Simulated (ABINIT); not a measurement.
# Phonons of Na with LDA, PBEsol and PBE

Sodium (Na, space group Im3̄m, No. 229). Each set was computed in ABINIT at the lattice constants that its functional gives at zero pressure. All runs share their settings: phonons by linear response on a 4 × 4 × 4 mesh of wavevectors (a plane-wave cutoff of 1034 eV and 12 × 12 × 12 k-points).

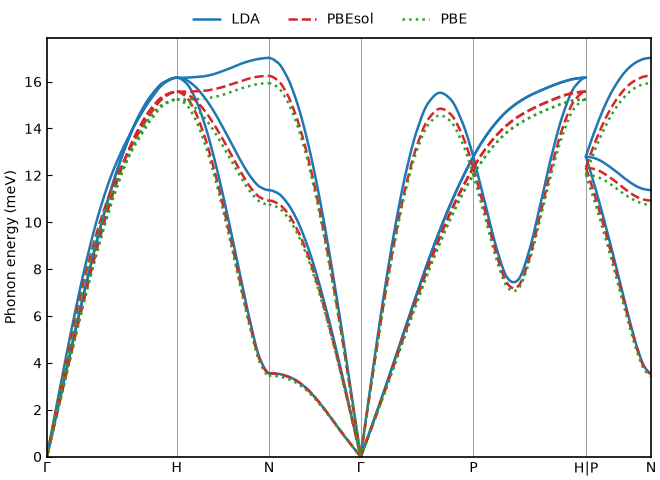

```
functional  lattice constants  highest frequency on the path
       LDA        a = 4.059 Å                       17.0 meV
    PBEsol        a = 4.178 Å                       16.2 meV
       PBE        a = 4.204 Å                       15.9 meV
```

LDA has the smallest cell and the highest top frequency, PBE the largest cell and the lowest: 11.1 % more volume goes with a top frequency 6.3 % lower. At H the lowest branch lies at 16.2 meV (LDA), 15.6 meV (PBEsol) and 15.2 meV (PBE).

Wall times in the study that this comes from, which may hold more runs than are used here (ABINIT, Na, 1 atom, k-mesh 12×12×12, cutoff 38 Ha), on shared hosts:

| run | level | q-mesh | hardware | wall time |
| --- | --- | --- | --- | --- |
| single point | LDA | – | 4 MPI ranks of Arm Neoverse V1 | 15 s |
| phonons by linear response | LDA | 4×4×4 | 4 MPI ranks of Arm Neoverse V1 | 43 min |
| phonon dispersion | LDA | 4×4×4 | 1 thread of Arm Neoverse V1 | 0.51 s |
| single point | PBEsol | – | 8 MPI ranks of Arm Neoverse V2 | 7.4 s |
| phonons by linear response | PBEsol | 4×4×4 | 8 MPI ranks of Arm Neoverse V2 | 18 min |
| phonon dispersion | PBEsol | 4×4×4 | 1 thread of Arm Neoverse V2 | 0.57 s |
| single point | PBE | – | 4 MPI ranks of Arm Neoverse V1 | 16 s |
| phonons by linear response | PBE | 4×4×4 | 4 MPI ranks of Arm Neoverse V1 | 46 min |
| phonon dispersion | PBE | 4×4×4 | 1 thread of Arm Neoverse V1 | 0.54 s |

Each time is that of one step. Some steps read the files of earlier runs, which need not all be listed here.
